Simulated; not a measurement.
**Al3Ru2: geometry relaxation**

The run: geometry relaxation of Al3Ru2 (I4/mmm, 5 atoms in the cell). Method and program: DFT LDA, scalar-relativistic, plane waves, PAW, no spin polarisation.

The structure derives from a Materials Project entry. It belongs to a series of runs on one base structure; here: relaxed under LDA. Figures and captions count atoms from 1; the log counts them from 0 in places.

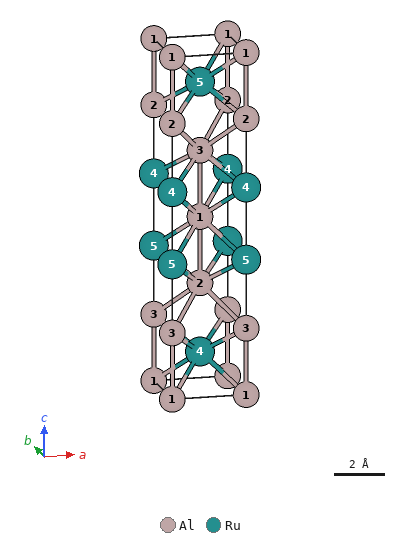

Figure 1. The starting structure (ball-and-stick view of the cell 2 times as large as that of the calculation, set on its symmetry axes, seen slightly off an axis; atoms are numbered from 1 in the order of the input). An atom can appear more than once, as a periodic image.

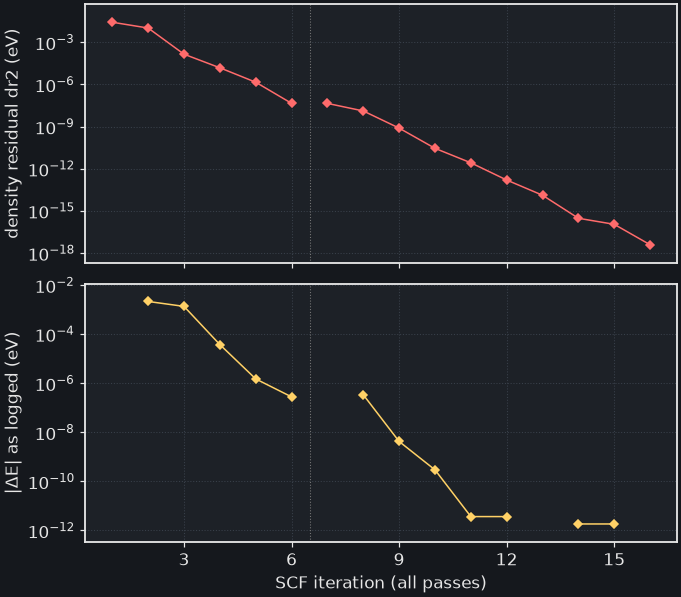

Figure 2. Convergence of the self-consistent field: density residual dr2 and size of the energy change against the SCF iteration. The dotted lines part the SCF passes of the relaxation: geometry steps, rejected trials and re-solves on a re-selected basis. The passes take 6 and 10 iterations.

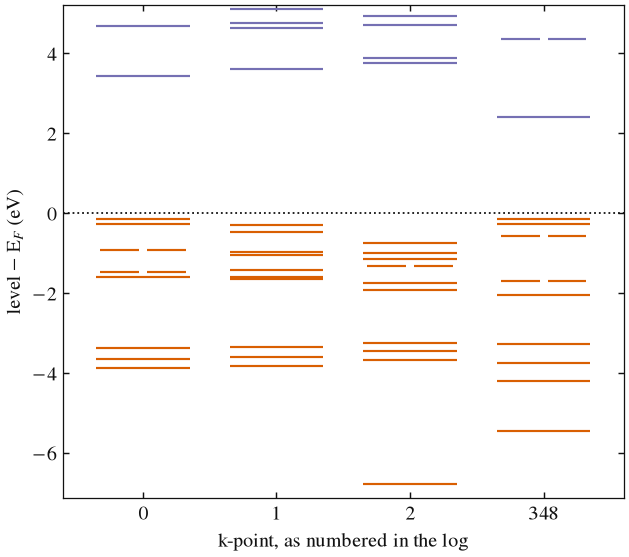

Figure 3. Kohn–Sham levels near the Fermi level (dotted) at the few k-points that the log prints; levels within 0.02 eV of each other stand side by side. The system is metallic on the full mesh.

The input and output of the run follow.

### Input file
```yaml
crystal:
  lattice:
    - [-1.5247516883, 1.5247516883, 7.0785687842]
    - [1.5247516883, -1.5247516883, 7.0785687842]
    - [1.5247516883, 1.5247516883, -7.0785687842]
  atoms:
    - { symbol: Al, position: [0.0, 0.0, 0.0] }
    - { symbol: Al, position: [0.8062073672, 0.8062073672, 0.0] }
    - { symbol: Al, position: [0.1937926328, 0.1937926328, 0.0] }
    - { symbol: Ru, position: [0.6055451018, 0.6055451018, 0.0] }
    - { symbol: Ru, position: [0.3944548982, 0.3944548982, 0.0] }
basis:
  ecutwfc: 420
kpoints:
  mp_grid: { grid: [16, 16, 16] }
hamiltonian:
  xc: lda
scf:
  occupations: { method: fermi_dirac, width: 0.15 }
output:
  forces: true
  stress: true
  eigenvalues: true
relax:
  adjacent_minimum: "off"
  f_tol: 0.001
  max_steps: 60
  cell: { stress_tol: 0.01 }
```

Launch command:
```bash
dft run input.yaml --threads 2 --pin off --max-ram 6144MiB --backend cpu --events-out ev --progress --plain --runs-dir out
```

### The program's output
```
basis.fft_grid_basis auto: the FFT boxes are laid along the combinations [[1, 0, 1], [0, 1, 1], [0, 0, 1]] of the cell's own vectors, 3.050, 3.050 and 7.400 Å long. The dense box has 24×24×50 points. Along the cell's own vectors, as sized, it would have 50×50×50, 4.34 times as many. Of the 16 symmetry operations that the crystal satisfies within crystal.symmetry.tolerance (time reversal apart; of a slab, those that keep its plane) the dense box along the cell's own vectors carries 16, and the one as laid loses 12 of those. basis.fft_grid_basis: typed keeps the cell's own vectors: state it where this run's energies or levels are differenced outside the engine with another run's, or held beside a run that keeps those vectors.
Engine: dft, aarch64-unknown-linux-gnu
Pseudopotentials: kind: paw
Pseudopotential: Al, paw, valence charge 3, recommended cutoff 420 eV (normal), Al.paw
Pseudopotential: Ru, paw, valence charge 16, recommended cutoff 420 eV (normal), Ru.paw
Functional definition: SPW92
  exchange = slater_x
  correlation = pw_c
Crystal: 5 atoms, lattice volume = 65.827 Å³
Basis set: ecut = 420 eV, 1267 PW (Γ), FFT grids on a1+a3, a2+a3, a3
Bands: 26, of which v1, the nominal top of the filled ones, is band 21 counted from 1 (20 counted from 0)
Symmetry: 16 space group operations
Space group: I4/mmm (ITA 139), of the structure as read, at distance tolerance 4.0e-5 Å
k-points: 349 of 4096
Non-local potential: Al, projectors of the file, l = 0: 2, l = 1: 2, l = 2: 1
Non-local potential: Ru, projectors of the file, l = 0: 3, l = 1: 2, l = 2: 2, l = 3: 1
PAW form: soft (Blöchl's): semilocal exchange-correlation on the pseudo side does not see the compensation charge
PAW frozen core: Al, regenerated for the run's functional, and the local potential with it (the file was generated under x = pbe(κ = 0.804, μ = 0.2195149727645171), c = pbe(β = 0.06672455060314922))
PAW frozen core: Ru, regenerated for the run's functional, and the local potential with it (the file was generated under x = pbe(κ = 0.804, μ = 0.2195149727645171), c = pbe(β = 0.06672455060314922))
PAW one-centre angular grid: Al, 110 points (default); XC on 64 Gauss nodes
PAW one-centre angular grid: Ru, 590 points (default); XC on 64 Gauss nodes
Initial density: superposition of atomic densities (neutral atoms: chi_scale 0, normalization atom), corrected by the library's trained network
Initial wavefunctions: pseudopotential atomic-orbital guess
Functional: x = slater, c = lda
SCF iter   1: F=—  HF=-13058.734564 eV  |F-HF|=—  |Δ(HF+E_count)|=         —  Δρ=4.91e-3  dr2=2.64e-2  ethr=1.77e-3  ⟨swp⟩=6.3  Hψ=41833  notcnv=0
preconditioner: auto → Kerker (q_TF=auto, 2.521 Å⁻¹)  [metal: Δε(μ)=0.003 eV  Ē_g=6.774 eV  σ=0.150 eV  W_gap=0.00  n_scr=20 (ndim 8)  ℏωp=22.9 eV  f_vac=0.000  D(μ)=1.44/eV (n_scr^D=4)]
SCF iter   2: F=—  HF=-13058.732427 eV  |F-HF|=—  |Δ(HF+E_count)|=   2.14e-3  Δρ=2.82e-3  dr2=1.02e-2  ethr=6.44e-5  ⟨swp⟩=1.0  Hψ=11867  notcnv=0
SCF iter   3: F=—  HF=-13058.731077 eV  |F-HF|=—  |Δ(HF+E_count)|=   1.35e-3  Δρ=4.19e-4  dr2=1.40e-4  ethr=2.49e-5  ⟨swp⟩=2.1  Hψ=11812  notcnv=0
SCF iter   4: F=—  HF=-13058.731039 eV  |F-HF|=—  |Δ(HF+E_count)|=   3.74e-5  Δρ=1.08e-4  dr2=1.51e-5  ethr=3.42e-7  ⟨swp⟩=2.1  Hψ=15492  notcnv=0
SCF iter   5: F=—  HF=-13058.731038 eV  |F-HF|=—  |Δ(HF+E_count)|=   1.49e-6  Δρ=3.53e-5  dr2=1.42e-6  ethr=3.67e-8  ⟨swp⟩=1.6  Hψ=10609  notcnv=0
SCF iter   6: F=-13058.731037 eV  HF=-13058.731037 eV  |F-HF|=2.65e-8  |Δ(HF+E_count)|=   2.76e-7  Δρ=9.56e-6  dr2=4.46e-8  ethr=2.44e-10  ⟨swp⟩=3.6  Hψ=39181  notcnv=0
the search or the solves at the SCF's close seem to have found levels that the self-consistency loop had missed (the run counts 1). By its estimate they hold under 1e-12 electrons; where the run keeps them, the occupations were computed again with them
SCF 1 converged in 6 iterations: F = -13058.731037 eV  dr2 = 4.46e-8
  greatest PAW one-centre occupation: 1.000 electrons in one spin orbital (limit 2), on the Ru atom at site 4 (counted from 0), in its partial waves of l = 0
relax step   1: F+E_penalty+E_count = -13058.73103733 eV  Δ(F+E_penalty+E_count) = +0.000e0 eV  max|allowed force component| = 2.448e-4 eV/Å  Δτ_max = 0.0000 Å  P = -0.001 GPa  Ω = 65.827 Å³  (6 SCF iters, dr2 threshold 1.00e-7 eV, accepted)
Initial density: handed on by an earlier stage of this run
Initial wavefunctions: pseudopotential atomic-orbital guess (no wavefunctions were taken with the density)
iter 1 solved again at ethr=1.07e-7 eV; its pass at ethr=3.10e-3 eV (dr2=4.39e-5 eV) is discarded
SCF iter   1: F=—  HF=-13058.731038 eV  |F-HF|=—  |Δ(HF+E_count)|=         —  Δρ=9.59e-6  dr2=4.41e-8  ethr=1.07e-7  ⟨swp⟩=3.0  Hψ=63928  notcnv=0
preconditioner: auto → Kerker (q_TF=auto, 2.521 Å⁻¹)  [metal: Δε(μ)=0.015 eV  Ē_g=6.778 eV  σ=0.150 eV  W_gap=0.02  n_scr=20 (ndim 8)  ℏωp=22.9 eV  f_vac=0.000  D(μ)=1.43/eV (n_scr^D=4)]
SCF iter   2: F=—  HF=-13058.731037 eV  |F-HF|=—  |Δ(HF+E_count)|=   3.37e-7  Δρ=4.93e-6  dr2=1.28e-8  ethr=1.08e-10  ⟨swp⟩=2.1  Hψ=15238  notcnv=0
SCF iter   3: F=—  HF=-13058.731037 eV  |F-HF|=—  |Δ(HF+E_count)|=   4.20e-9  Δρ=9.91e-7  dr2=7.68e-10  ethr=3.12e-11  ⟨swp⟩=2.3  Hψ=14320  notcnv=0
SCF iter   4: F=—  HF=-13058.731037 eV  |F-HF|=—  |Δ(HF+E_count)|=  2.93e-10  Δρ=1.90e-7  dr2=2.80e-11  ethr=1.87e-12  ⟨swp⟩=2.2  Hψ=11839  notcnv=0
SCF iter   5: F=—  HF=-13058.731037 eV  |F-HF|=—  |Δ(HF+E_count)|=  3.64e-12  Δρ=5.48e-8  dr2=2.61e-12  ethr=1.00e-12  ⟨swp⟩=1.0  Hψ=9074  notcnv=0
iter 6 did not close the SCF: its close was put off for the readings that it lacked (scf_convergence_deferred on its scf_iter line)
SCF iter   6: F=-13058.731037 eV  HF=-13058.731037 eV  |F-HF|=0.00e0  |Δ(HF+E_count)|=  3.64e-12  Δρ=1.43e-8  dr2=1.55e-13  ethr=1.00e-12  ⟨swp⟩=1.0  Hψ=9074  notcnv=0
iter 7 did not close the SCF: its close was put off for the readings that it lacked (scf_convergence_deferred on its scf_iter line)
SCF iter   7: F=-13058.731037 eV  HF=-13058.731037 eV  |F-HF|=0.00e0  |Δ(HF+E_count)|=    0.00e0  Δρ=5.45e-9  dr2=1.28e-14  ethr=1.00e-12  ⟨swp⟩=1.0  Hψ=9074  notcnv=0
iter 8 did not close the SCF: its close was put off for the readings that it lacked (scf_convergence_deferred on its scf_iter line)
SCF iter   8: F=-13058.731037 eV  HF=-13058.731037 eV  |F-HF|=5.46e-12  |Δ(HF+E_count)|=  1.82e-12  Δρ=7.82e-10  dr2=2.94e-16  ethr=1.00e-12  ⟨swp⟩=1.0  Hψ=9074  notcnv=0
iter 9 did not close the SCF: its close was put off for the readings that it lacked (scf_convergence_deferred on its scf_iter line)
SCF iter   9: F=-13058.731037 eV  HF=-13058.731037 eV  |F-HF|=3.64e-12  |Δ(HF+E_count)|=  1.82e-12  Δρ=9.46e-10  dr2=1.09e-16  ethr=1.00e-12  ⟨swp⟩=1.0  Hψ=9074  notcnv=0
SCF iter  10: F=-13058.731037 eV  HF=-13058.731037 eV  |F-HF|=0.00e0  |Δ(HF+E_count)|=    0.00e0  Δρ=7.13e-11  dr2=3.84e-18  ethr=1.00e-12  ⟨swp⟩=1.8  Hψ=20443  notcnv=0
SCF 2 converged in 10 iterations: F = -13058.731037 eV  dr2 = 3.84e-18
relax step   2: F+E_penalty+E_count = -13058.73103735 eV  Δ(F+E_penalty+E_count) = -1.480e-8 eV  max|allowed force component| = 2.277e-4 eV/Å  Δτ_max = 0.0000 Å  P = -0.001 GPa  Ω = 65.827 Å³  stress off target by 3.39e-3 GPa  SCF on the basis re-selected at this cell (its energy is not comparable with the rows above)  (10 SCF iters)
basis re-selected at this cell: Δ(F+E_penalty+E_count) = -1.480e-8 eV, ΔP = +0.000 GPa vs the last step (what re-selecting the basis moved, of the pressure what is left beyond the Pulay correction that the steps carried, after the strain that the cell walked since its last selection, with what the two solves' SCF thresholds leave and, on support functions, any second-order correction that the steps lacked; it is no measure of the basis error at this ecutwfc). This SCF's stress stands 3.39e-3 GPa from its target on what of the cell is left free (relax.cell.stress_tol is 1.00e-2 GPa) and its largest allowed force component is 2.28e-4 eV/Å (relax.f_tol is 1.00e-3 eV/Å): within both
SCF converged after 10 iterations
Free energy (F): -13058.731037 eV
Harris-Foulkes:  -13058.731037 eV  (|F-HF|=0.00e0)
Internal energy: -13058.617035 eV  (E = F + TS)
E sigma→0 (E₀):  -13058.674036 eV
Entropy (-TS):   -0.114002 eV (-22.800 meV/atom)
Fermi energy:    15.021711 eV
--- Per-component energies (eV) ---
  E_band       = -256.985933
  E_kinetic    = 1115.620984
  E_local      = -4054.061157  (includes V_loc(G=0)·N_el)
  E_nonlocal   = 732.299123
  E_hartree    = 1494.117414
  E_xc         = -503.580994
  E_vxc        = -574.067317  (∫ρ·V_xc dr)
  E_paw        = -8015.296001  (= ΣΔE_a)
  E_vpaw       = -465.011938  (= ΣTr[D̂ρ^β])
  E_aug_tail   = -0.000456  (compensation charges beyond the density's cutoff)
  E_ewald      = -3829.026468
  E_core_change = 1.310520  (= ΣΔE_core)
  E_smearing   = -0.114002  (= −TS)
  E_closure    = 0.000000  (closes the sum)
  Σ components = -13058.731037   (vs F -13058.731037, Δ=0.00e0)
--- Forces (eV/Å), atoms counted from 1 ---
  atom   1  Al    -0.00000000    -0.00000000     0.00000000
  atom   2  Al    -0.00000000    -0.00000000     0.00022771
  atom   3  Al     0.00000000     0.00000000    -0.00022771
  atom   4  Ru    -0.00000000     0.00000000     0.00004040
  atom   5  Ru     0.00000000     0.00000000    -0.00004040
  max |Σ_I F_I| component: 4.74e-20 eV/Å
--- Stress (GPa, compression-positive) ---
       -0.003377       0.000000       0.000000
        0.000000      -0.003377      -0.000000
        0.000000       0.000000       0.003393
  P = ⅓ Tr σ = -0.0011 GPa (-0.011 kbar)
--- Band table (eV; the first three rows and the last of 349) ---
  k-point 0: bands = ["-56.7798", "-56.7718", "-26.9125", "-26.8393", "-26.8393", "-26.8303", "-26.8303", "-26.8051", "4.4994", "7.4938", "7.6740", "11.1443", "11.3587", "11.6354", "13.4242", "13.5407", "13.5407", "14.0961", "14.0961", "14.7370", "14.8844", "18.4499", "19.6896", "20.4992", "20.4992", "21.0499"]
  k-point 1: bands = ["-56.7788", "-56.7708", "-26.9109", "-26.8458", "-26.8452", "-26.8365", "-26.8361", "-26.8039", "4.6354", "7.5743", "7.8234", "11.1977", "11.4119", "11.6775", "13.3787", "13.4144", "13.5872", "13.9801", "14.0424", "14.5465", "14.7188", "18.6243", "19.6559", "19.7653", "20.1346", "20.8144"]
  k-point 2: bands = ["-56.7762", "-56.7682", "-26.9064", "-26.8639", "-26.8621", "-26.8541", "-26.8527", "-26.8003", "5.0358", "7.8081", "8.2532", "11.3503", "11.5659", "11.7801", "13.0845", "13.2598", "13.6979", "13.7090", "13.8838", "14.0321", "14.2785", "18.7757", "18.8983", "19.7271", "19.9597", "20.2805"]
  k-point 348: bands = ["-56.7797", "-56.7718", "-26.9106", "-26.8394", "-26.8394", "-26.8302", "-26.8302", "-26.8070", "4.9878", "5.7768", "9.5634", "10.8222", "11.2662", "11.7466", "12.9709", "13.3213", "13.3213", "14.4402", "14.4402", "14.7536", "14.8669", "17.4335", "19.3744", "19.3744", "20.7359", "22.1053"]
--- Relaxed structure (1 steps of the walk, 1 accepted, 1 SCFs on fresh bases) ---
  F+E_penalty+E_count = -13058.73103735 eV   max|allowed force component| = 2.277e-4 eV/Å   (the final SCF, on the basis selected at the relaxed cell)
  cell:  # Å, volume = 65.8269 Å³
    - [-1.5247516883, 1.5247516883, 7.0785687842]
    - [1.5247516883, -1.5247516883, 7.0785687842]
    - [1.5247516883, 1.5247516883, -7.0785687842]
  atoms:
    - { symbol: Al, position: [0.0, 0.0, 0.0] }
    - { symbol: Al, position: [0.8062073672, 0.8062073672, 0.0] }
    - { symbol: Al, position: [0.1937926328, 0.1937926328, 0.0] }
    - { symbol: Ru, position: [0.6055451018, 0.6055451018, 0.0] }
    - { symbol: Ru, position: [0.3944548982, 0.3944548982, 0.0] }
```

### Trajectory as extended XYZ (Å, eV, eV/Å), 2 frames, from step=1 to step=2
```
5
Lattice="-1.5248 1.5248 7.0786 1.5248 -1.5248 7.0786 1.5248 1.5248 -7.0786" Properties=species:S:1:pos:R:3:forces:R:3 step=1 energy=-13058.73104 pressure_GPa=-0.00
Al    0.0000    0.0000    0.0000    0.0000   0.0000   0.0000
Al    0.0000    0.0000   11.4136    0.0000   0.0000   0.0002
Al    0.0000    0.0000    2.7435    0.0000   0.0000  -0.0002
Ru    0.0000    0.0000    8.5728    0.0000   0.0000   0.0002
Ru    0.0000    0.0000    5.5844    0.0000   0.0000  -0.0002
5
Lattice="-1.5248 1.5248 7.0786 1.5248 -1.5248 7.0786 1.5248 1.5248 -7.0786" Properties=species:S:1:pos:R:3:forces:R:3 step=2 energy=-13058.73104 pressure_GPa=-0.00
Al    0.0000    0.0000    0.0000    0.0000   0.0000   0.0000
Al    0.0000    0.0000   11.4136    0.0000   0.0000   0.0002
Al    0.0000    0.0000    2.7435    0.0000   0.0000  -0.0002
Ru    0.0000    0.0000    8.5728    0.0000   0.0000   0.0000
Ru    0.0000    0.0000    5.5844    0.0000   0.0000   0.0000
```

### Results in brief

```tsv
quantity	value
outcome	converged
space group (tolerance 0.01 Å)	I4/mmm (139)
electrons treated	41
free energy	−13058.7310 eV
Fermi energy	15.022 eV
gap on the k-point mesh	none (metallic)
pressure	0.00 GPa
final volume	65.83 Å³
largest force (length of the vector) at the end	under 0.001 eV/Å
final cell	a = 7.400 Å, b = 7.400 Å, c = 7.400 Å, α = 156.22°, β = 156.22°, γ = 33.88°
hardware	2 threads of Arm Neoverse V1, 24 GiB of memory available, shared host
wall time	32 s (CPU time 64 s)
peak memory	0.69 GiB
```

Results for this metal are sensitive to the k-point mesh.
